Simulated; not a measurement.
# Bands of InSe along high-symmetry lines

A single layer of InSe with a hexagonal cell, 5.4 Å from its lowest to its highest nuclei, with a = 4.028 Å in the plane. The plot shows bands computed with PBE (a plane-wave cutoff of 420 eV and 6 × 6 × 1 k-points). Dots are the computed points. Zero is the top of the valence band.

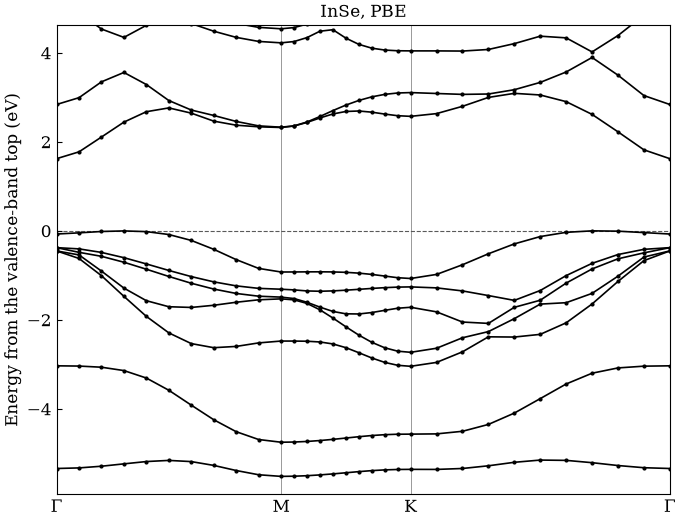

Along this path the valence-band top lies between Γ and K (about 30 % of the way from Γ) and the conduction-band bottom at Γ. That makes an indirect gap of 1.62 eV. Vertical transitions start at 1.69 eV, at Γ. Another maximum, between Γ and M (about 30 % of the way from Γ), lies only 2 meV lower. The uppermost set of filled bands, six in number, spans 4.7 eV on these lines. A gap of 0.4 eV parts them from the next set. Gaps from PBE tend to fall short of measured ones, often by a third or more. Spin–orbit coupling is left out.

| point | highest filled (eV) | lowest empty (eV) | difference (eV) |
| --- | --- | --- | --- |
| Γ | −0.07 | 1.62 | 1.69 |
| M | −0.92 | 2.32 | 3.25 |
| K | −1.07 | 2.57 | 3.64 |

Measured cost: 25 s on 1 × NVIDIA H100 80GB HBM3 (shared by up to 6 runs) with 3 threads of AMD EPYC 7R13 (Zen 3), shared host (SCF and bands, PBE, InSe, 4 atoms, k-mesh 6×6×1, cutoff 420 eV).
